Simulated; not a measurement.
# Sb on the Si site in SiO₂: how the atoms around it move

Sb on the Si site in SiO₂, a crystal with space group P3₁21: charge state +1, in a supercell of 72 atoms. The atoms were relaxed with r²SCAN.

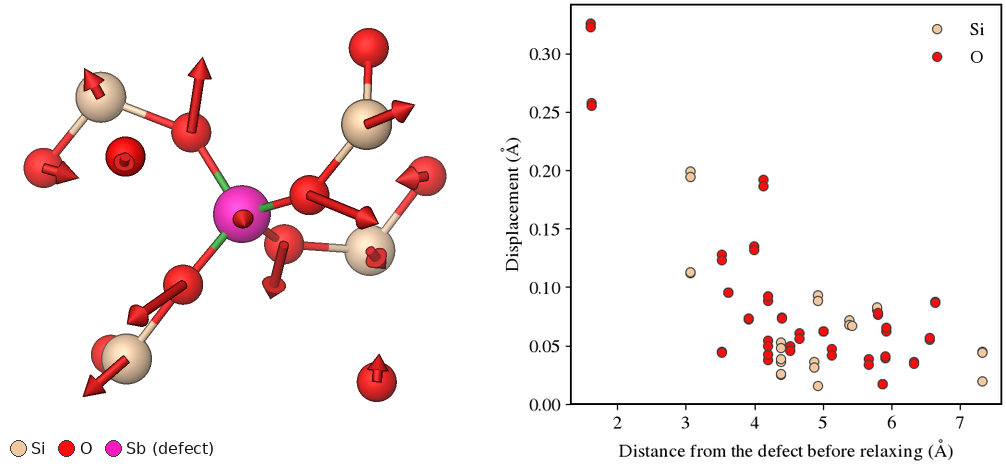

Left: the surroundings of the defect before relaxing, with arrows 5 times as long as the displacements. Right: how far each other atom moves.

The nearest neighbours of the Sb atom are four O. Their distance from it grows from 1.61 to 1.85 Å on average. The largest displacement of another atom is 0.33 Å; beyond 4.9 Å, half the shortest distance between a defect and its periodic image, no atom moves by more than 0.09 Å.

Measured cost: 2.2 min on 4 threads of Arm Neoverse V1, shared host (relaxation of atoms, r2SCAN, Si23SbO48, 72 atoms, charge +1, k-mesh 1×1×1, cutoff 500 eV).
